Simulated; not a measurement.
## Elastic-constant calculation of TlF (part 1 of 2)

The run: elastic-constant calculation of TlF (2 atoms in the cell). Method and program: DFT, PBEsol, PAW with the program's default frozen-core files, scalar-relativistic; elastic constants from stresses of strained cells, no spin polarisation.

The structure derives from an entry of the Crystallography Open Database. It belongs to a series of runs on one base structure; here: PAW files in place of LAPW.

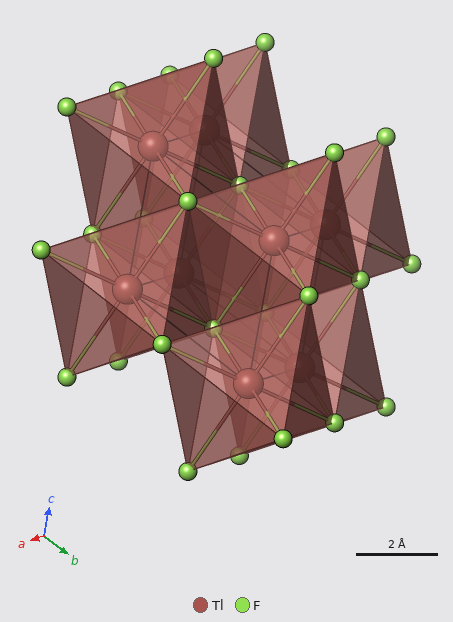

The input geometry (polyhedral view of the reduced cell, seen slightly off an axis; polyhedra are completed across the faces of the cell).

### Summary

```json
{"quantity": "outcome", "value": "converged"}
{"quantity": "space group (tolerance 0.01 Å)", "value": "I4/mmm (139)"}
{"quantity": "electrons treated", "value": "20"}
{"quantity": "free energy", "value": "−12096.5472 eV"}
{"quantity": "Fermi energy", "value": "5.714 eV"}
{"quantity": "gap on the k-point mesh", "value": "1.84 eV"}
{"quantity": "pressure", "value": "0.01 GPa"}
{"quantity": "largest force (length of the vector)", "value": "under 0.001 eV/Å"}
{"quantity": "hardware", "value": "1 thread of Arm Neoverse V2, 24 GiB of memory available, shared host"}
{"quantity": "wall time", "value": "38 s"}
{"quantity": "peak memory", "value": "0.38 GiB"}
```

### Remarks

Spin–orbit coupling is left out, which matters for Tl.

### Input file
```yaml
crystal:
  lattice:
    - [0.0, 2.76360552251, 2.76529251686]
    - [2.76076762304, 0.0, 2.76529251686]
    - [2.76076762304, 2.76360552251, 0.0]
  atoms:
    - { symbol: Tl, position: [0.0, 0.0, 0.0] }
    - { symbol: F, position: [0.5, 0.5, 0.5] }
kpoints:
  mp_grid: { grid: [8, 8, 8] }
scf:
  occupations: { method: fixed }
hamiltonian:
  xc: pbesol
  pseudopotentials: { kind: paw }
elastic:
  mode: relaxed_ion
  stencil: two_point
  amplitude: 0.008
```

Launch command:
```bash
dft run input.yaml --threads 1 --pin off --max-ram 2560MiB --backend cpu --events-out ev --progress --plain --runs-dir out
```

### Log
```
Engine: dft, aarch64-unknown-linux-gnu
Pseudopotentials: kind: paw
Pseudopotential: Tl, paw, valence charge 13, recommended cutoff 420 eV (normal), Tl.paw
Pseudopotential: F, paw, valence charge 7, recommended cutoff 420 eV (normal), F.paw
Functional definition: PBEsol
  exchange = pbesol_x
  correlation = pbesol_c
Crystal: 2 atoms, lattice volume = 42.197 Å³
Basis set: ecut = 420 eV, 869 PW (Γ), exchange–correlation on 54×54×54 points (8 copies of the dense FFT grid, shifted against one another)
Bands: 14, of which v1, the nominal top of the filled ones, is band 10 counted from 1 (9 counted from 0)
Symmetry: 8 space group operations
Space group: Fmmm (ITA 69), of the structure as read, at distance tolerance 3.5e-5 Å
k-points: 95 of 512
Non-local potential: Tl, projectors of the file, l = 0: 2, l = 1: 2, l = 2: 2, l = 3: 1
Non-local potential: F, projectors of the file, l = 0: 2, l = 1: 2, l = 2: 1
PAW form: soft (Blöchl's): semilocal exchange-correlation on the pseudo side does not see the compensation charge
PAW frozen core: Tl, regenerated for the run's functional, and the local potential with it (the file was generated under x = pbe(κ = 0.804, μ = 0.2195149727645171), c = pbe(β = 0.06672455060314922))
PAW frozen core: F, regenerated for the run's functional, and the local potential with it (the file was generated under x = pbe(κ = 0.804, μ = 0.2195149727645171), c = pbe(β = 0.06672455060314922))
PAW one-centre angular grid: Tl, 590 points (default); XC on 64 Gauss nodes
PAW one-centre angular grid: F, 110 points (default); XC on 64 Gauss nodes
Initial density: superposition of atomic densities (neutral atoms: chi_scale 0, normalization atom), corrected by the library's trained network
Initial wavefunctions: pseudopotential atomic-orbital guess
Functional: x = pbesol(κ = 0.804, μ = 0.12345679012345678), c = pbesol(β = 0.046)
SCF iter   1: F=—  HF=-12096.561677 eV  |F-HF|=—  |Δ(HF+E_count)|=         —  Δρ=1.31e-2  dr2=5.42e-2  ethr=1.77e-3  ⟨swp⟩=4.0  Hψ=6062  notcnv=0  defer=146
preconditioner: auto → none  [insulator: Δε(μ)=1.666 eV  Ē_g=15.213 eV  n_scr=14 (ndim 8)  ℏωp=25.6 eV  f_vac=0.033  ε∞_Penn≈3.8]
SCF iter   2: F=—  HF=-12096.556695 eV  |F-HF|=—  |Δ(HF+E_count)|=   4.98e-3  Δρ=1.14e-2  dr2=3.75e-2  ethr=2.71e-4  ⟨swp⟩=2.0  Hψ=3245  notcnv=0  defer=165
SCF iter   3: F=—  HF=-12096.547227 eV  |F-HF|=—  |Δ(HF+E_count)|=   9.47e-3  Δρ=5.93e-4  dr2=1.43e-4  ethr=1.87e-4  ⟨swp⟩=2.0  Hψ=2379  notcnv=0  defer=157
SCF iter   4: F=—  HF=-12096.547233 eV  |F-HF|=—  |Δ(HF+E_count)|=   6.00e-6  Δρ=2.56e-4  dr2=1.54e-5  ethr=7.13e-7  ⟨swp⟩=2.4  Hψ=2661  notcnv=0  defer=149
SCF iter   5: F=—  HF=-12096.547241 eV  |F-HF|=—  |Δ(HF+E_count)|=   7.64e-6  Δρ=2.28e-5  dr2=2.48e-7  ethr=7.70e-8  ⟨swp⟩=2.6  Hψ=1976  notcnv=0  defer=10
SCF iter   6: F=—  HF=-12096.547241 eV  |F-HF|=—  |Δ(HF+E_count)|=   5.39e-7  Δρ=7.04e-6  dr2=1.05e-8  ethr=1.24e-9  ⟨swp⟩=2.9  Hψ=2213  notcnv=0
SCF iter   7: F=—  HF=-12096.547241 eV  |F-HF|=—  |Δ(HF+E_count)|=   6.85e-9  Δρ=6.67e-7  dr2=1.04e-10  ethr=5.25e-11  ⟨swp⟩=2.1  Hψ=1775  notcnv=0
SCF iter   8: F=—  HF=-12096.547241 eV  |F-HF|=—  |Δ(HF+E_count)|=  4.18e-11  Δρ=1.49e-7  dr2=8.00e-12  ethr=5.19e-13 (applied; sched 1.00e-12)  ⟨swp⟩=2.0  Hψ=2271  notcnv=0
SCF iter   9: F=—  HF=-12096.547241 eV  |F-HF|=—  |Δ(HF+E_count)|=    0.00e0  Δρ=2.86e-8  dr2=2.74e-13  ethr=4.00e-14 (applied; sched 1.00e-12)  ⟨swp⟩=2.6  Hψ=2135  notcnv=0
SCF iter  10: F=-12096.547241 eV  HF=-12096.547241 eV  |F-HF|=3.64e-12  |Δ(HF+E_count)|=  1.82e-12  Δρ=2.80e-9  dr2=2.07e-15  ethr=1.00e-12  ⟨swp⟩=5.2  Hψ=5440  notcnv=0
SCF 1 converged in 10 iterations: F = -12096.547241 eV  dr2 = 2.07e-15
  greatest PAW one-centre occupation: 0.969 electrons in one spin orbital (limit 2), on the Tl atom at site 0 (counted from 0), in its partial waves of l = 2
Crystal: 2 atoms, lattice volume = 41.859 Å³
Initial density: handed on by an earlier stage of this run
Initial wavefunctions: those handed on with the density
iter 1 solved again at ethr=3.29e-6 eV; its pass at ethr=3.10e-3 eV (dr2=6.58e-4 eV) is discarded
SCF iter   1: F=—  HF=-12096.546667 eV  |F-HF|=—  |Δ(HF+E_count)|=         —  Δρ=1.15e-3  dr2=6.24e-4  ethr=3.29e-6  ⟨swp⟩=1.5  Hψ=7571  notcnv=0  defer=178
preconditioner: auto → none  [insulator: Δε(μ)=1.788 eV  Ē_g=15.347 eV  n_scr=14 (ndim 8)  ℏωp=25.7 eV  f_vac=0.024  ε∞_Penn≈3.8]
SCF iter   2: F=—  HF=-12096.546602 eV  |F-HF|=—  |Δ(HF+E_count)|=   6.59e-5  Δρ=1.35e-3  dr2=4.57e-4  ethr=3.12e-6  ⟨swp⟩=2.0  Hψ=2471  notcnv=0  defer=185
SCF iter   3: F=—  HF=-12096.546493 eV  |F-HF|=—  |Δ(HF+E_count)|=   1.09e-4  Δρ=2.20e-4  dr2=1.13e-5  ethr=2.29e-6  ⟨swp⟩=2.0  Hψ=2318  notcnv=0  defer=96
SCF iter   4: F=—  HF=-12096.546481 eV  |F-HF|=—  |Δ(HF+E_count)|=   1.16e-5  Δρ=2.00e-5  dr2=9.08e-8  ethr=5.64e-8  ⟨swp⟩=2.1  Hψ=2231  notcnv=0
SCF iter   5: F=—  HF=-12096.546483 eV  |F-HF|=—  |Δ(HF+E_count)|=   2.30e-6  Δρ=5.69e-6  dr2=4.12e-9  ethr=4.54e-10  ⟨swp⟩=2.3  Hψ=2128  notcnv=0
SCF iter   6: F=—  HF=-12096.546483 eV  |F-HF|=—  |Δ(HF+E_count)|=   5.88e-9  Δρ=2.53e-7  dr2=2.77e-11  ethr=2.06e-11  ⟨swp⟩=2.5  Hψ=1998  notcnv=0
SCF iter   7: F=—  HF=-12096.546483 eV  |F-HF|=—  |Δ(HF+E_count)|=  7.28e-12  Δρ=6.87e-8  dr2=9.67e-13  ethr=1.38e-13 (applied; sched 1.00e-12)  ⟨swp⟩=2.3  Hψ=2091  notcnv=0
SCF iter   8: F=-12096.546483 eV  HF=-12096.546483 eV  |F-HF|=3.64e-12  |Δ(HF+E_count)|=  5.46e-12  Δρ=6.66e-9  dr2=1.08e-14  ethr=1.00e-12  ⟨swp⟩=4.4  Hψ=4549  notcnv=0
SCF 2 converged in 8 iterations: F = -12096.546483 eV  dr2 = 1.08e-14
Crystal: 2 atoms, lattice volume = 42.534 Å³
iter 1 solved again at ethr=4.34e-10 eV; its pass at ethr=3.10e-3 eV (dr2=8.67e-8 eV) is discarded
SCF iter   1: F=—  HF=-12096.546789 eV  |F-HF|=—  |Δ(HF+E_count)|=         —  Δρ=2.30e-5  dr2=5.14e-8  ethr=4.34e-10  ⟨swp⟩=3.3  Hψ=7851  notcnv=0  defer=97
preconditioner: auto → none  [insulator: Δε(μ)=1.865 eV  Ē_g=15.275 eV  n_scr=14 (ndim 8)  ℏωp=25.5 eV  f_vac=0.029  ε∞_Penn≈3.8]
SCF iter   2: F=—  HF=-12096.546784 eV  |F-HF|=—  |Δ(HF+E_count)|=   4.53e-6  Δρ=1.16e-5  dr2=1.07e-8  ethr=2.57e-10  ⟨swp⟩=1.0  Hψ=1349  notcnv=0  defer=97
SCF iter   3: F=—  HF=-12096.546785 eV  |F-HF|=—  |Δ(HF+E_count)|=   3.76e-7  Δρ=2.85e-6  dr2=2.62e-9  ethr=5.37e-11  ⟨swp⟩=3.0  Hψ=2303  notcnv=0  defer=97
SCF iter   4: F=—  HF=-12096.546785 eV  |F-HF|=—  |Δ(HF+E_count)|=   1.08e-9  Δρ=1.06e-6  dr2=2.52e-10  ethr=1.31e-11  ⟨swp⟩=2.0  Hψ=2277  notcnv=0  defer=97
SCF iter   5: F=—  HF=-12096.546785 eV  |F-HF|=—  |Δ(HF+E_count)|=  7.88e-10  Δρ=2.73e-7  dr2=6.39e-12  ethr=1.26e-12  ⟨swp⟩=2.0  Hψ=1628  notcnv=0  defer=97
SCF iter   6: F=-12096.546785 eV  HF=-12096.546785 eV  |F-HF|=3.64e-12  |Δ(HF+E_count)|=  1.29e-10  Δρ=2.77e-8  dr2=9.59e-14  ethr=1.00e-12  ⟨swp⟩=3.1  Hψ=5429  notcnv=0
SCF 3 converged in 6 iterations: F = -12096.546785 eV  dr2 = 9.59e-14
iter 1 solved again at ethr=3.29e-6 eV; its pass at ethr=3.10e-3 eV (dr2=6.57e-4 eV) is discarded
SCF iter   1: F=—  HF=-12096.546738 eV  |F-HF|=—  |Δ(HF+E_count)|=         —  Δρ=1.15e-3  dr2=6.26e-4  ethr=3.29e-6  ⟨swp⟩=1.5  Hψ=7552  notcnv=0  defer=173
SCF iter   2: F=—  HF=-12096.546671 eV  |F-HF|=—  |Δ(HF+E_count)|=   6.63e-5  Δρ=1.36e-3  dr2=4.58e-4  ethr=3.13e-6  ⟨swp⟩=2.0  Hψ=2469  notcnv=0  defer=187
SCF iter   3: F=—  HF=-12096.546561 eV  |F-HF|=—  |Δ(HF+E_count)|=   1.10e-4  Δρ=2.19e-4  dr2=1.13e-5  ethr=2.29e-6  ⟨swp⟩=2.0  Hψ=2143  notcnv=0  defer=84
SCF iter   4: F=—  HF=-12096.546546 eV  |F-HF|=—  |Δ(HF+E_count)|=   1.49e-5  Δρ=1.93e-5  dr2=8.77e-8  ethr=5.63e-8  ⟨swp⟩=2.1  Hψ=2264  notcnv=0  defer=3
SCF iter   5: F=—  HF=-12096.546549 eV  |F-HF|=—  |Δ(HF+E_count)|=   2.19e-6  Δρ=5.72e-6  dr2=4.27e-9  ethr=4.38e-10  ⟨swp⟩=2.0  Hψ=2106  notcnv=0  defer=1
SCF iter   6: F=—  HF=-12096.546549 eV  |F-HF|=—  |Δ(HF+E_count)|=   6.16e-9  Δρ=2.60e-7  dr2=3.00e-11  ethr=2.14e-11  ⟨swp⟩=2.3  Hψ=2124  notcnv=0  defer=1
SCF iter   7: F=—  HF=-12096.546549 eV  |F-HF|=—  |Δ(HF+E_count)|=  9.09e-12  Δρ=6.59e-8  dr2=8.46e-13  ethr=1.50e-13 (applied; sched 1.00e-12)  ⟨swp⟩=2.1  Hψ=1815  notcnv=0  defer=1
SCF iter   8: F=-12096.546549 eV  HF=-12096.546549 eV  |F-HF|=3.64e-12  |Δ(HF+E_count)|=  3.64e-12  Δρ=6.19e-9  dr2=1.10e-14  ethr=1.00e-12  ⟨swp⟩=4.4  Hψ=4581  notcnv=0
SCF 4 converged in 8 iterations: F = -12096.546549 eV  dr2 = 1.10e-14
iter 1 solved again at ethr=4.68e-10 eV; its pass at ethr=3.10e-3 eV (dr2=9.36e-8 eV) is discarded
SCF iter   1: F=—  HF=-12096.546699 eV  |F-HF|=—  |Δ(HF+E_count)|=         —  Δρ=2.74e-5  dr2=5.64e-8  ethr=4.68e-10  ⟨swp⟩=3.2  Hψ=7810  notcnv=0  defer=97
SCF iter   2: F=—  HF=-12096.546695 eV  |F-HF|=—  |Δ(HF+E_count)|=   4.03e-6  Δρ=1.42e-5  dr2=1.40e-8  ethr=2.82e-10  ⟨swp⟩=1.1  Hψ=1399  notcnv=0  defer=97
SCF iter   3: F=—  HF=-12096.546695 eV  |F-HF|=—  |Δ(HF+E_count)|=   5.36e-7  Δρ=7.33e-6  dr2=1.66e-8  ethr=6.99e-11  ⟨swp⟩=2.0  Hψ=2277  notcnv=0  defer=97
SCF iter   4: F=—  HF=-12096.546695 eV  |F-HF|=—  |Δ(HF+E_count)|=   1.21e-9  Δρ=8.54e-7  dr2=8.39e-11  ethr=6.99e-11  ⟨swp⟩=2.0  Hψ=2256  notcnv=0  defer=97
SCF iter   5: F=—  HF=-12096.546695 eV  |F-HF|=—  |Δ(HF+E_count)|=   1.34e-9  Δρ=2.44e-7  dr2=5.19e-12  ethr=4.20e-13 (applied; sched 1.00e-12)  ⟨swp⟩=2.1  Hψ=1816  notcnv=0  defer=97
SCF iter   6: F=-12096.546695 eV  HF=-12096.546695 eV  |F-HF|=3.64e-12  |Δ(HF+E_count)|=  7.09e-11  Δρ=1.15e-8  dr2=1.79e-14  ethr=1.00e-12  ⟨swp⟩=3.0  Hψ=5345  notcnv=0
SCF 5 converged in 6 iterations: F = -12096.546695 eV  dr2 = 1.79e-14
iter 1 solved again at ethr=3.29e-6 eV; its pass at ethr=3.10e-3 eV (dr2=6.58e-4 eV) is discarded
SCF iter   1: F=—  HF=-12096.546804 eV  |F-HF|=—  |Δ(HF+E_count)|=         —  Δρ=1.15e-3  dr2=6.27e-4  ethr=3.29e-6  ⟨swp⟩=1.5  Hψ=7550  notcnv=0  defer=173
SCF iter   2: F=—  HF=-12096.546738 eV  |F-HF|=—  |Δ(HF+E_count)|=   6.64e-5  Δρ=1.36e-3  dr2=4.59e-4  ethr=3.13e-6  ⟨swp⟩=2.0  Hψ=2469  notcnv=0  defer=188
SCF iter   3: F=—  HF=-12096.546628 eV  |F-HF|=—  |Δ(HF+E_count)|=   1.10e-4  Δρ=2.20e-4  dr2=1.13e-5  ethr=2.29e-6  ⟨swp⟩=2.0  Hψ=2143  notcnv=0  defer=86
SCF iter   4: F=—  HF=-12096.546620 eV  |F-HF|=—  |Δ(HF+E_count)|=   8.49e-6  Δρ=1.93e-5  dr2=8.74e-8  ethr=5.63e-8  ⟨swp⟩=2.1  Hψ=2265  notcnv=0  defer=4
SCF iter   5: F=—  HF=-12096.546619 eV  |F-HF|=—  |Δ(HF+E_count)|=   9.41e-7  Δρ=5.74e-6  dr2=4.27e-9  ethr=4.37e-10  ⟨swp⟩=2.1  Hψ=2121  notcnv=0  defer=2
SCF iter   6: F=—  HF=-12096.546619 eV  |F-HF|=—  |Δ(HF+E_count)|=   6.18e-9  Δρ=2.63e-7  dr2=3.12e-11  ethr=2.14e-11  ⟨swp⟩=2.3  Hψ=2138  notcnv=0  defer=2
SCF iter   7: F=—  HF=-12096.546619 eV  |F-HF|=—  |Δ(HF+E_count)|=  1.82e-11  Δρ=6.58e-8  dr2=8.41e-13  ethr=1.56e-13 (applied; sched 1.00e-12)  ⟨swp⟩=2.1  Hψ=1797  notcnv=0  defer=2
SCF iter   8: F=-12096.546619 eV  HF=-12096.546619 eV  |F-HF|=7.28e-12  |Δ(HF+E_count)|=  5.46e-12  Δρ=6.19e-9  dr2=1.12e-14  ethr=1.00e-12  ⟨swp⟩=4.4  Hψ=4581  notcnv=0
SCF 6 converged in 8 iterations: F = -12096.546619 eV  dr2 = 1.12e-14
iter 1 solved again at ethr=4.58e-10 eV; its pass at ethr=3.10e-3 eV (dr2=9.16e-8 eV) is discarded
SCF iter   1: F=—  HF=-12096.546647 eV  |F-HF|=—  |Δ(HF+E_count)|=         —  Δρ=2.66e-5  dr2=5.41e-8  ethr=4.58e-10  ⟨swp⟩=3.2  Hψ=7790  notcnv=0  defer=97
preconditioner: auto → none  [insulator: Δε(μ)=1.864 eV  Ē_g=15.275 eV  n_scr=14 (ndim 8)  ℏωp=25.5 eV  f_vac=0.029  ε∞_Penn≈3.8]
SCF iter   2: F=—  HF=-12096.546643 eV  |F-HF|=—  |Δ(HF+E_count)|=   3.95e-6  Δρ=1.38e-5  dr2=1.30e-8  ethr=2.70e-10  ⟨swp⟩=1.1  Hψ=1382  notcnv=0  defer=97
SCF iter   3: F=—  HF=-12096.546644 eV  |F-HF|=—  |Δ(HF+E_count)|=   5.59e-7  Δρ=6.70e-6  dr2=1.39e-8  ethr=6.48e-11  ⟨swp⟩=2.0  Hψ=2277  notcnv=0  defer=97
SCF iter   4: F=—  HF=-12096.546644 eV  |F-HF|=—  |Δ(HF+E_count)|=   1.69e-9  Δρ=9.13e-7  dr2=9.52e-11  ethr=6.48e-11  ⟨swp⟩=2.0  Hψ=2172  notcnv=0  defer=97
SCF iter   5: F=—  HF=-12096.546644 eV  |F-HF|=—  |Δ(HF+E_count)|=   1.67e-9  Δρ=2.61e-7  dr2=5.31e-12  ethr=4.76e-13 (applied; sched 1.00e-12)  ⟨swp⟩=2.2  Hψ=1886  notcnv=0  defer=97
SCF iter   6: F=-12096.546644 eV  HF=-12096.546644 eV  |F-HF|=7.28e-12  |Δ(HF+E_count)|=  1.13e-10  Δρ=1.19e-8  dr2=2.11e-14  ethr=1.00e-12  ⟨swp⟩=3.0  Hψ=5302  notcnv=0
SCF 7 converged in 6 iterations: F = -12096.546644 eV  dr2 = 2.11e-14
Crystal: 2 atoms, lattice volume = 42.196 Å³
Symmetry: 4 space group operations
k-points: 150 of 512
iter 1 solved again at ethr=2.81e-7 eV; its pass at ethr=3.10e-3 eV (dr2=5.62e-5 eV) is discarded
```
